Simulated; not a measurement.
**Geometry relaxation, with input and output: NiSi2 (part 1 of 2)**

- system: NiSi2 (6 atoms in the cell)
- method: DFT PBEsol, scalar-relativistic, plane waves, PAW, no spin polarisation

The structure was made by swapping elements on the sites of another compound; it need not be a known phase. It belongs to a series of runs on one base structure; here: Hf -> Si on all its sites, cell and atoms relaxed.

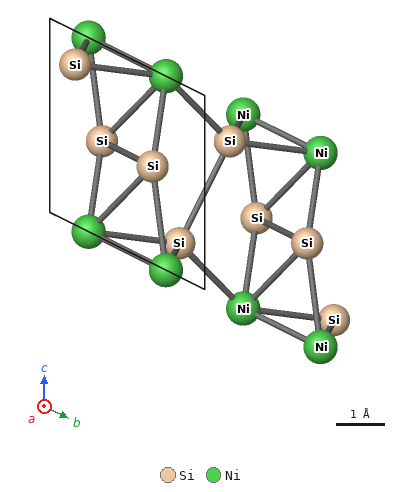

The input geometry (ball-and-stick view of the cell of the calculation, repeated 1 × 2 × 1, along the a axis). An atom can appear more than once, as a periodic image. Near neighbours in the periodic cell (some may lie outside the picture): Si has 4 Ni at 2.18 Å and 3 Si at 2.38 to 2.43 Å; Ni has 2 Ni at 2.08 Å and 8 Si at 2.18 Å.

Input file:
```yaml
crystal:
  lattice:
    - [-2.5666099877, 2.5666099877, 2.0791982072]
    - [2.5666099877, -2.5666099877, 2.0791982072]
    - [2.5666099877, 2.5666099877, -2.0791982072]
  atoms:
    - { symbol: Si, position: [0.6637845021, 0.1637845021, 0.8275690042] }
    - { symbol: Si, position: [0.1637845021, 0.3362154979, 0.5] }
    - { symbol: Si, position: [0.3362154979, 0.8362154979, 0.1724309958] }
    - { symbol: Si, position: [0.8362154979, 0.6637845021, 0.5] }
    - { symbol: Ni, position: [0.25, 0.25, 0.0] }
    - { symbol: Ni, position: [0.75, 0.75, 0.0] }
basis:
  ecutwfc: 420
kpoints:
  mp_grid: { grid: [6, 6, 6] }
hamiltonian:
  xc: pbesol
scf:
  occupations: { method: gaussian, width: 0.1 }
output:
  forces: true
  stress: true
  eigenvalues: true
relax:
  adjacent_minimum: "off"
  f_tol: 0.05
  max_steps: 60
  cell: { stress_tol: 0.5 }
```

Hardware: 1 thread of Arm Neoverse V2, 24 GiB of memory available, shared host.

Command:
```bash
dft run input.yaml --threads 1 --pin off --max-ram 2560MiB --backend cpu --events-out ev --progress --plain --runs-dir out
```

Output:
```
Engine: dft, aarch64-unknown-linux-gnu
Pseudopotentials: kind: paw
Pseudopotential: Si, paw, valence charge 4, recommended cutoff 420 eV (normal), Si.paw
Pseudopotential: Ni, paw, valence charge 18, recommended cutoff 420 eV (normal), Ni.paw
Functional definition: PBEsol
  exchange = pbesol_x
  correlation = pbesol_c
Crystal: 6 atoms, lattice volume = 54.787 Å³
Basis set: ecut = 420 eV, 1015 PW (Γ), exchange–correlation on 60×60×60 points (8 copies of the dense FFT grid, shifted against one another)
Bands: 32, of which v1, the nominal top of the filled ones, is band 26 counted from 1 (25 counted from 0)
Symmetry: 16 space group operations
Space group: I4/mcm (ITA 140), of the structure as read, at distance tolerance 3.8e-5 Å
k-points: 30 of 216
Non-local potential: Si, projectors of the file, l = 0: 2, l = 1: 2, l = 2: 2
Non-local potential: Ni, projectors of the file, l = 0: 3, l = 1: 2, l = 2: 3, l = 3: 1
PAW form: soft (Blöchl's): semilocal exchange-correlation on the pseudo side does not see the compensation charge
PAW frozen core: Si, regenerated for the run's functional, and the local potential with it (the file was generated under x = pbe(κ = 0.804, μ = 0.2195149727645171), c = pbe(β = 0.06672455060314922))
PAW frozen core: Ni, regenerated for the run's functional, and the local potential with it (the file was generated under x = pbe(κ = 0.804, μ = 0.2195149727645171), c = pbe(β = 0.06672455060314922))
PAW one-centre angular grid: Si, 110 points (default); XC on 64 Gauss nodes
PAW one-centre angular grid: Ni, 590 points (default); XC on 64 Gauss nodes
Initial density: superposition of atomic densities (neutral atoms: chi_scale 0, normalization atom), corrected by the library's trained network
Initial wavefunctions: pseudopotential atomic-orbital guess
Functional: x = pbesol(κ = 0.804, μ = 0.12345679012345678), c = pbesol(β = 0.046)
SCF iter   1: F=—  HF=-14093.209770 eV  |F-HF|=—  |Δ(HF+E_count)|=         —  Δρ=1.16e-2  dr2=5.21e-2  ethr=1.77e-3  ⟨swp⟩=7.6  Hψ=4621  notcnv=0
preconditioner: auto → Kerker (q_TF=auto, 2.705 Å⁻¹)  [metal: Δε(μ)=0.056 eV  Ē_g=9.599 eV  σ=0.100 eV  W_gap=0.30  n_scr=16 (ndim 8)  ℏωp=30.1 eV  f_vac=0.000  D(μ)=2.05/eV (n_scr^D=16)]
SCF iter   2: F=—  HF=-14093.198442 eV  |F-HF|=—  |Δ(HF+E_count)|=   1.13e-2  Δρ=5.91e-3  dr2=1.49e-2  ethr=1.00e-4  ⟨swp⟩=1.2  Hψ=1206  notcnv=0
SCF iter   3: F=—  HF=-14093.193722 eV  |F-HF|=—  |Δ(HF+E_count)|=   4.72e-3  Δρ=1.71e-3  dr2=1.60e-3  ethr=2.86e-5  ⟨swp⟩=2.2  Hψ=1486  notcnv=0
SCF iter   4: F=—  HF=-14093.193405 eV  |F-HF|=—  |Δ(HF+E_count)|=   3.17e-4  Δρ=7.46e-4  dr2=1.43e-4  ethr=3.09e-6  ⟨swp⟩=2.0  Hψ=1453  notcnv=0
SCF iter   5: F=—  HF=-14093.193371 eV  |F-HF|=—  |Δ(HF+E_count)|=   3.42e-5  Δρ=1.80e-4  dr2=8.48e-6  ethr=2.74e-7  ⟨swp⟩=2.5  Hψ=1595  notcnv=0
SCF iter   6: F=—  HF=-14093.193368 eV  |F-HF|=—  |Δ(HF+E_count)|=   3.60e-6  Δρ=2.31e-5  dr2=4.20e-7  ethr=1.63e-8  ⟨swp⟩=2.0  Hψ=1380  notcnv=0
SCF iter   7: F=-14093.193367 eV  HF=-14093.193367 eV  |F-HF|=6.89e-8  |Δ(HF+E_count)|=   9.27e-8  Δρ=1.06e-5  dr2=5.45e-8  ethr=1.92e-10  ⟨swp⟩=8.3  Hψ=4425  notcnv=0
SCF 1 converged in 7 iterations: F = -14093.193367 eV  dr2 = 5.45e-8
  greatest PAW one-centre occupation: 1.002 electrons in one spin orbital (limit 2), on the Ni atom at site 5 (counted from 0), in its partial waves of l = 1
relax step   1: F+E_penalty+E_count = -14093.19336743 eV  Δ(F+E_penalty+E_count) = +0.000e0 eV  max|allowed force component| = 1.363e0 eV/Å  Δτ_max = 0.0000 Å  P = +97.715 GPa  Ω = 54.787 Å³  (7 SCF iters, dr2 threshold 1.00e-7 eV, accepted)
Crystal: 6 atoms, lattice volume = 60.313 Å³
Basis set: ecut = 420 eV, 1167 PW (Γ), exchange–correlation on 60×60×60 points (8 copies of the dense FFT grid, shifted against one another)
Initial density: handed on by an earlier stage of this run
Initial wavefunctions: those handed on with the density
iter 1 solved again at ethr=1.09e-4 eV; its pass at ethr=3.10e-3 eV (dr2=5.69e-2 eV) is discarded
SCF iter   1: F=—  HF=-14095.995249 eV  |F-HF|=—  |Δ(HF+E_count)|=         —  Δρ=1.20e-2  dr2=5.62e-2  ethr=1.09e-4  ⟨swp⟩=1.2  Hψ=5989  notcnv=0
preconditioner: auto → Kerker (q_TF=auto, 2.662 Å⁻¹)  [metal: Δε(μ)=0.056 eV  Ē_g=8.779 eV  σ=0.100 eV  W_gap=0.31  n_scr=16 (ndim 8)  ℏωp=28.7 eV  f_vac=0.000  D(μ)=1.83/eV (n_scr^D=12)]
SCF iter   2: F=—  HF=-14095.980556 eV  |F-HF|=—  |Δ(HF+E_count)|=   1.47e-2  Δρ=4.99e-3  dr2=1.43e-2  ethr=1.08e-4  ⟨swp⟩=1.3  Hψ=993  notcnv=0
SCF iter   3: F=—  HF=-14095.975314 eV  |F-HF|=—  |Δ(HF+E_count)|=   5.24e-3  Δρ=1.50e-3  dr2=1.82e-3  ethr=2.75e-5  ⟨swp⟩=2.2  Hψ=1507  notcnv=0
SCF iter   4: F=—  HF=-14095.974737 eV  |F-HF|=—  |Δ(HF+E_count)|=   5.76e-4  Δρ=1.30e-3  dr2=9.67e-4  ethr=3.50e-6  ⟨swp⟩=2.0  Hψ=1625  notcnv=0
SCF iter   5: F=—  HF=-14095.974611 eV  |F-HF|=—  |Δ(HF+E_count)|=   1.27e-4  Δρ=1.48e-4  dr2=5.34e-6  ethr=1.86e-6  ⟨swp⟩=2.1  Hψ=1257  notcnv=0
SCF iter   6: F=—  HF=-14095.974621 eV  |F-HF|=—  |Δ(HF+E_count)|=   1.06e-5  Δρ=3.46e-5  dr2=2.68e-7  ethr=1.15e-9  ⟨swp⟩=7.5  Hψ=5078  notcnv=0
SCF iter   7: F=-14095.974621 eV  HF=-14095.974621 eV  |F-HF|=1.47e-8  |Δ(HF+E_count)|=   1.53e-7  Δρ=9.56e-6  dr2=4.08e-8  ethr=5.15e-10  ⟨swp⟩=2.6  Hψ=3694  notcnv=0
SCF 2 converged in 7 iterations: F = -14095.974621 eV  dr2 = 4.08e-8
  greatest PAW one-centre occupation: 1.001 electrons in one spin orbital (limit 2), on the Ni atom at site 5 (counted from 0), in its partial waves of l = 1
relax step   2: F+E_penalty+E_count = -14095.97462124 eV  Δ(F+E_penalty+E_count) = -2.781e0 eV  max|allowed force component| = 9.016e-1 eV/Å  Δτ_max = 0.0094 Å  P = +52.010 GPa  Ω = 60.313 Å³  energy of the carried Pulay correction = -4.419e-3 eV  (7 SCF iters, dr2 threshold 6.00e-7 eV, accepted)
Crystal: 6 atoms, lattice volume = 66.743 Å³
Basis set: ecut = 420 eV, 1303 PW (Γ), exchange–correlation on 60×60×60 points (8 copies of the dense FFT grid, shifted against one another)
iter 1 solved again at ethr=1.39e-4 eV; its pass at ethr=3.10e-3 eV (dr2=7.20e-2 eV) is discarded
SCF iter   1: F=—  HF=-14097.517921 eV  |F-HF|=—  |Δ(HF+E_count)|=         —  Δρ=1.27e-2  dr2=6.98e-2  ethr=1.39e-4  ⟨swp⟩=1.2  Hψ=6072  notcnv=0
preconditioner: auto → Kerker (q_TF=auto, 2.617 Å⁻¹)  [metal: Δε(μ)=0.078 eV  Ē_g=7.985 eV  σ=0.100 eV  W_gap=0.40  n_scr=16 (ndim 8)  ℏωp=27.3 eV  f_vac=0.000  D(μ)=1.10/eV (n_scr^D=4)]
SCF iter   2: F=—  HF=-14097.501574 eV  |F-HF|=—  |Δ(HF+E_count)|=   1.63e-2  Δρ=5.19e-3  dr2=1.82e-2  ethr=1.34e-4  ⟨swp⟩=1.1  Hψ=963  notcnv=0
SCF iter   3: F=—  HF=-14097.495011 eV  |F-HF|=—  |Δ(HF+E_count)|=   6.56e-3  Δρ=1.49e-3  dr2=2.69e-3  ethr=3.50e-5  ⟨swp⟩=2.5  Hψ=1628  notcnv=0
SCF iter   4: F=—  HF=-14097.494240 eV  |F-HF|=—  |Δ(HF+E_count)|=   7.71e-4  Δρ=1.27e-3  dr2=1.07e-3  ethr=5.17e-6  ⟨swp⟩=2.0  Hψ=1541  notcnv=0
SCF iter   5: F=—  HF=-14097.494109 eV  |F-HF|=—  |Δ(HF+E_count)|=   1.31e-4  Δρ=2.39e-4  dr2=1.88e-5  ethr=2.06e-6  ⟨swp⟩=2.2  Hψ=1218  notcnv=0
SCF iter   6: F=—  HF=-14097.494116 eV  |F-HF|=—  |Δ(HF+E_count)|=   6.56e-6  Δρ=3.32e-5  dr2=3.01e-7  ethr=1.15e-9  ⟨swp⟩=5.9  Hψ=5448  notcnv=0
SCF iter   7: F=-14097.494115 eV  HF=-14097.494115 eV  |F-HF|=2.22e-8  |Δ(HF+E_count)|=   2.09e-7  Δρ=1.04e-5  dr2=5.04e-8  ethr=5.80e-10  ⟨swp⟩=3.0  Hψ=4156  notcnv=0
SCF 3 converged in 7 iterations: F = -14097.494115 eV  dr2 = 5.04e-8
relax step   3: F+E_penalty+E_count = -14097.49411538 eV  Δ(F+E_penalty+E_count) = -1.519e0 eV  max|allowed force component| = 4.254e-1 eV/Å  Δτ_max = 0.0248 Å  P = +18.415 GPa  Ω = 66.743 Å³  energy of the carried Pulay correction = -9.059e-3 eV  (7 SCF iters, dr2 threshold 6.00e-7 eV, accepted)
Crystal: 6 atoms, lattice volume = 71.209 Å³
Basis set: ecut = 420 eV, 1391 PW (Γ), exchange–correlation on 60×60×60 points (8 copies of the dense FFT grid, shifted against one another)
iter 1 solved again at ethr=7.47e-5 eV; its pass at ethr=3.10e-3 eV (dr2=3.88e-2 eV) is discarded
SCF iter   1: F=—  HF=-14097.839906 eV  |F-HF|=—  |Δ(HF+E_count)|=         —  Δρ=7.79e-3  dr2=3.76e-2  ethr=7.47e-5  ⟨swp⟩=1.6  Hψ=6099  notcnv=0
preconditioner: auto → Kerker (q_TF=auto, 2.589 Å⁻¹)  [metal: Δε(μ)=0.070 eV  Ē_g=7.478 eV  σ=0.100 eV  W_gap=0.38  n_scr=16 (ndim 8)  ℏωp=26.4 eV  f_vac=0.000  D(μ)=1.61/eV (n_scr^D=12)]
SCF iter   2: F=—  HF=-14097.831190 eV  |F-HF|=—  |Δ(HF+E_count)|=   8.72e-3  Δρ=4.12e-3  dr2=1.58e-2  ethr=7.23e-5  ⟨swp⟩=1.0  Hψ=960  notcnv=0
SCF iter   3: F=—  HF=-14097.825740 eV  |F-HF|=—  |Δ(HF+E_count)|=   5.45e-3  Δρ=9.50e-4  dr2=1.45e-3  ethr=3.04e-5  ⟨swp⟩=2.0  Hψ=1476  notcnv=0
SCF iter   4: F=—  HF=-14097.825358 eV  |F-HF|=—  |Δ(HF+E_count)|=   3.82e-4  Δρ=1.72e-4  dr2=3.63e-5  ethr=2.78e-6  ⟨swp⟩=2.0  Hψ=1541  notcnv=0
SCF iter   5: F=—  HF=-14097.825356 eV  |F-HF|=—  |Δ(HF+E_count)|=   1.43e-6  Δρ=1.43e-4  dr2=8.33e-6  ethr=6.98e-8  ⟨swp⟩=2.0  Hψ=1576  notcnv=0
SCF iter   6: F=-14097.825355 eV  HF=-14097.825356 eV  |F-HF|=1.72e-7  |Δ(HF+E_count)|=   6.54e-7  Δρ=2.41e-5  dr2=1.65e-7  ethr=1.15e-9  ⟨swp⟩=5.8  Hψ=5039  notcnv=0
SCF 4 converged in 6 iterations: F = -14097.825355 eV  dr2 = 1.65e-7
relax step   4: F+E_penalty+E_count = -14097.82535544 eV  Δ(F+E_penalty+E_count) = -3.312e-1 eV  max|allowed force component| = 2.409e-1 eV/Å  Δτ_max = 0.0462 Å  P = +2.805 GPa  Ω = 71.209 Å³  energy of the carried Pulay correction = -1.201e-2 eV  (6 SCF iters, dr2 threshold 6.00e-7 eV, accepted)
Crystal: 6 atoms, lattice volume = 72.535 Å³
Basis set: ecut = 420 eV, 1407 PW (Γ), exchange–correlation on 60×60×60 points (8 copies of the dense FFT grid, shifted against one another)
iter 1 solved again at ethr=1.54e-5 eV; its pass at ethr=3.10e-3 eV (dr2=8.02e-3 eV) is discarded
SCF iter   1: F=—  HF=-14097.850147 eV  |F-HF|=—  |Δ(HF+E_count)|=         —  Δρ=4.05e-3  dr2=9.22e-3  ethr=1.54e-5  ⟨swp⟩=2.0  Hψ=5961  notcnv=0
preconditioner: auto → Kerker (q_TF=auto, 2.581 Å⁻¹)  [metal: Δε(μ)=0.053 eV  Ē_g=7.382 eV  σ=0.100 eV  W_gap=0.29  n_scr=16 (ndim 8)  ℏωp=26.2 eV  f_vac=0.000  D(μ)=1.13/eV (n_scr^D=4)]
SCF iter   2: F=—  HF=-14097.848789 eV  |F-HF|=—  |Δ(HF+E_count)|=   1.36e-3  Δρ=1.92e-3  dr2=2.41e-3  ethr=1.54e-5  ⟨swp⟩=1.0  Hψ=960  notcnv=0
SCF iter   3: F=—  HF=-14097.848145 eV  |F-HF|=—  |Δ(HF+E_count)|=   6.44e-4  Δρ=3.94e-4  dr2=9.73e-5  ethr=4.63e-6  ⟨swp⟩=2.1  Hψ=1443  notcnv=0
SCF iter   4: F=—  HF=-14097.848115 eV  |F-HF|=—  |Δ(HF+E_count)|=   2.92e-5  Δρ=1.69e-4  dr2=1.39e-5  ethr=1.87e-7  ⟨swp⟩=2.5  Hψ=1591  notcnv=0
iter 5 did not close the SCF: its close was put off for the readings that it lacked (scf_convergence_deferred on its scf_iter line)
SCF iter   5: F=-14097.848113 eV  HF=-14097.848114 eV  |F-HF|=1.99e-7  |Δ(HF+E_count)|=   1.58e-6  Δρ=2.03e-5  dr2=2.98e-7  ethr=2.68e-8  ⟨swp⟩=1.4  Hψ=1119  notcnv=0
SCF iter   6: F=-14097.848114 eV  HF=-14097.848114 eV  |F-HF|=3.49e-8  |Δ(HF+E_count)|=   7.94e-8  Δρ=1.02e-5  dr2=6.36e-8  ethr=5.72e-10  ⟨swp⟩=4.5  Hψ=4598  notcnv=0
SCF 5 converged in 6 iterations: F = -14097.848114 eV  dr2 = 6.36e-8
relax step   5: F+E_penalty+E_count = -14097.84811358 eV  Δ(F+E_penalty+E_count) = -2.276e-2 eV  max|allowed force component| = 8.557e-3 eV/Å  Δτ_max = 0.0146 Å  P = -0.989 GPa  Ω = 72.535 Å³  energy of the carried Pulay correction = -1.284e-2 eV  (6 SCF iters, dr2 threshold 6.00e-7 eV, accepted)
Crystal: 6 atoms, lattice volume = 72.173 Å³
iter 1 solved again at ethr=1.27e-6 eV; its pass at ethr=3.10e-3 eV (dr2=6.61e-4 eV) is discarded
SCF iter   1: F=—  HF=-14097.851072 eV  |F-HF|=—  |Δ(HF+E_count)|=         —  Δρ=7.96e-4  dr2=2.55e-4  ethr=1.27e-6  ⟨swp⟩=3.0  Hψ=5443  notcnv=0
preconditioner: auto → Kerker (q_TF=auto, 2.583 Å⁻¹)  [metal: Δε(μ)=0.087 eV  Ē_g=7.414 eV  σ=0.100 eV  W_gap=0.45  n_scr=16 (ndim 8)  ℏωp=26.2 eV  f_vac=0.000  D(μ)=1.29/eV (n_scr^D=12)]
SCF iter   2: F=—  HF=-14097.851026 eV  |F-HF|=—  |Δ(HF+E_count)|=   4.63e-5  Δρ=3.87e-4  dr2=6.50e-5  ethr=4.91e-7  ⟨swp⟩=1.0  Hψ=960  notcnv=0
SCF iter   3: F=—  HF=-14097.851003 eV  |F-HF|=—  |Δ(HF+E_count)|=   2.27e-5  Δρ=9.85e-5  dr2=4.56e-6  ethr=1.25e-7  ⟨swp⟩=2.1  Hψ=1428  notcnv=0
SCF iter   4: F=—  HF=-14097.851002 eV  |F-HF|=—  |Δ(HF+E_count)|=   1.19e-6  Δρ=5.36e-5  dr2=1.94e-6  ethr=8.77e-9  ⟨swp⟩=2.3  Hψ=1701  notcnv=0
iter 5 did not close the SCF: its close was put off for the readings that it lacked (scf_convergence_deferred on its scf_iter line)
SCF iter   5: F=-14097.851001 eV  HF=-14097.851002 eV  |F-HF|=2.19e-7  |Δ(HF+E_count)|=   2.03e-7  Δρ=1.74e-5  dr2=1.83e-7  ethr=3.73e-9  ⟨swp⟩=1.0  Hψ=960  notcnv=0
SCF iter   6: F=-14097.851002 eV  HF=-14097.851002 eV  |F-HF|=3.23e-9  |Δ(HF+E_count)|=   2.81e-8  Δρ=1.79e-6  dr2=3.08e-9  ethr=3.53e-10  ⟨swp⟩=3.1  Hψ=3859  notcnv=0
SCF 6 converged in 6 iterations: F = -14097.851002 eV  dr2 = 3.08e-9
relax step   6: F+E_penalty+E_count = -14097.85100162 eV  Δ(F+E_penalty+E_count) = -2.888e-3 eV  max|allowed force component| = 1.038e-2 eV/Å  Δτ_max = 0.0007 Å  P = -0.012 GPa  Ω = 72.173 Å³  energy of the carried Pulay correction = -1.262e-2 eV  (6 SCF iters, dr2 threshold 6.00e-7 eV, accepted)
Basis set: ecut = 420 eV, 1391 PW (Γ), exchange–correlation on 64×64×64 points (8 copies of the dense FFT grid, shifted against one another)
Initial wavefunctions: pseudopotential atomic-orbital guess (no wavefunctions were taken with the density)
iter 1 solved again at ethr=7.20e-7 eV; its pass at ethr=3.10e-3 eV (dr2=3.74e-4 eV) is discarded
SCF iter   1: F=—  HF=-14097.931860 eV  |F-HF|=—  |Δ(HF+E_count)|=         —  Δρ=2.67e-3  dr2=2.25e-4  ethr=7.20e-7  ⟨swp⟩=2.8  Hψ=6388  notcnv=0
preconditioner: auto → Kerker (q_TF=auto, 2.583 Å⁻¹)  [metal: Δε(μ)=0.093 eV  Ē_g=7.414 eV  σ=0.100 eV  W_gap=0.48  n_scr=16 (ndim 8)  ℏωp=26.2 eV  f_vac=0.000  D(μ)=1.31/eV (n_scr^D=12)]
SCF iter   2: F=—  HF=-14097.932392 eV  |F-HF|=—  |Δ(HF+E_count)|=   5.32e-4  Δρ=2.37e-3  dr2=1.88e-3  ethr=4.32e-7  ⟨swp⟩=2.0  Hψ=1748  notcnv=0
SCF iter   3: F=—  HF=-14097.932410 eV  |F-HF|=—  |Δ(HF+E_count)|=   1.71e-5  Δρ=7.05e-4  dr2=2.23e-4  ethr=4.32e-7  ⟨swp⟩=2.7  Hψ=1522  notcnv=0
SCF iter   4: F=—  HF=-14097.932377 eV  |F-HF|=—  |Δ(HF+E_count)|=   3.27e-5  Δρ=1.57e-4  dr2=8.30e-6  ethr=4.29e-7  ⟨swp⟩=2.0  Hψ=1229  notcnv=0
SCF iter   5: F=—  HF=-14097.932383 eV  |F-HF|=—  |Δ(HF+E_count)|=   5.78e-6  Δρ=2.70e-5  dr2=1.20e-7  ethr=1.60e-8  ⟨swp⟩=2.4  Hψ=1392  notcnv=0
SCF iter   6: F=—  HF=-14097.932381 eV  |F-HF|=—  |Δ(HF+E_count)|=   1.83e-6  Δρ=4.28e-6  dr2=3.94e-9  ethr=1.15e-11  ⟨swp⟩=3.9  Hψ=4305  notcnv=0
SCF iter   7: F=-14097.932381 eV  HF=-14097.932381 eV  |F-HF|=3.57e-10  |Δ(HF+E_count)|=   1.04e-9  Δρ=7.53e-7  dr2=5.59e-10  ethr=7.57e-12  ⟨swp⟩=2.9  Hψ=3643  notcnv=0
SCF 7 converged in 7 iterations: F = -14097.932381 eV  dr2 = 5.59e-10
relax step   7: F+E_penalty+E_count = -14097.93238082 eV  Δ(F+E_penalty+E_count) = -8.138e-2 eV  max|allowed force component| = 1.174e-2 eV/Å  Δτ_max = 0.0000 Å  P = +1.818 GPa  Ω = 72.173 Å³  stress off target by 3.06e0 GPa  SCF on the basis re-selected at this cell (its energy is not comparable with the rows above)  (7 SCF iters)
basis re-selected at this cell: Δ(F+E_penalty+E_count) = -8.138e-2 eV, ΔP = +1.830 GPa vs the last step (what re-selecting the basis moved, of the pressure what is left beyond the Pulay correction that the steps carried, after the strain that the cell walked since its last selection, with what the two solves' SCF thresholds leave and, on support functions, any second-order correction that the steps lacked; it is no measure of the basis error at this ecutwfc). The dense FFT grid was sized anew with the basis: this SCF ran on 32×32×32 points, the steps before it on 30×30×30, so part of this shift can come from that change (see relax.cell in the input reference). This SCF's stress stands 3.06e0 GPa from its target on what of the cell is left free (relax.cell.stress_tol is 5.00e-1 GPa) and its largest allowed force component is 1.17e-2 eV/Å (relax.f_tol is 5.00e-2 eV/Å): not within both, so this SCF does not close the relaxation
Crystal: 6 atoms, lattice volume = 72.861 Å³
Basis set: ecut = 420 eV, 1393 PW (Γ), exchange–correlation on 64×64×64 points (8 copies of the dense FFT grid, shifted against one another)
iter 1 solved again at ethr=1.35e-6 eV; its pass at ethr=3.10e-3 eV (dr2=7.01e-4 eV) is discarded
```

Run time: the PBEsol cell relaxation behind this (6 atoms in its input) took 31 s on one thread of Arm Neoverse V2. The machine was shared with other jobs. The program was a development build.
